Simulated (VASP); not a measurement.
# Which band structure is which?

ZrS₂ and ZrSe₂ in one structure type (P3̄m1), both from an LDA calculation with spin–orbit coupling by VASP. They differ in one element alone, S and Se, which stand in one column of the periodic table. Each panel has its zero at its own valence-band top.

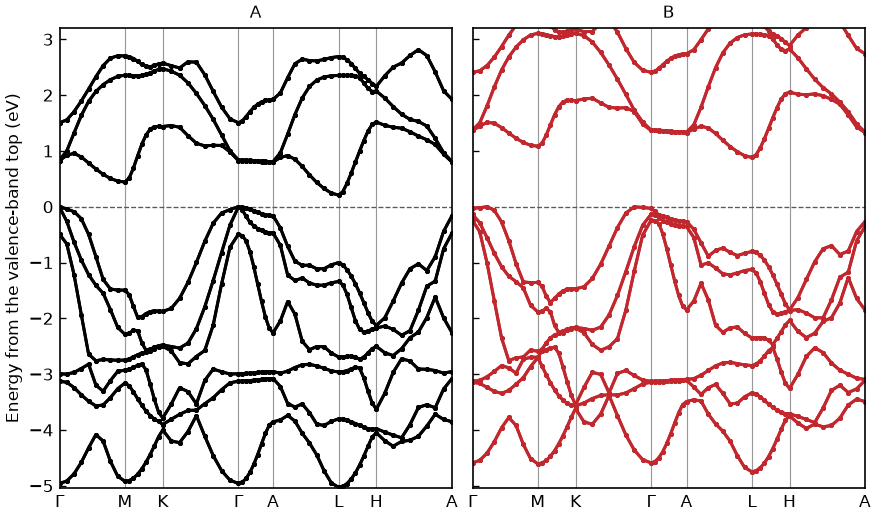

**Which panel shows which compound? The gap falls down the column in these runs.**

A is ZrSe₂ and B is ZrS₂.

| compound | a (Å) | gap on the path (eV) | kind | valence top | conduction bottom |
| --- | --- | --- | --- | --- | --- |
| ZrS₂ | 3.66 | 0.88 | indirect | between Γ and M (about 22 % of the way from Γ) | L |
| ZrSe₂ | 3.77 | 0.21 | indirect | Γ | L |

Both gaps are indirect on this path. Spin–orbit coupling is included.

Wall times of the underlying runs (VASP, SCF and bands, LDA, spin-orbit, 3 atoms, k-mesh 6×6×4, cutoff 350 eV), on shared hosts:

| formula | hardware | wall time |
| --- | --- | --- |
| ZrS2 | 4 MPI ranks of Intel Xeon 6975P-C (Granite Rapids) | 22 s |
| ZrSe2 | 4 MPI ranks of AMD EPYC 7R43 (Zen 3) | 69 s |
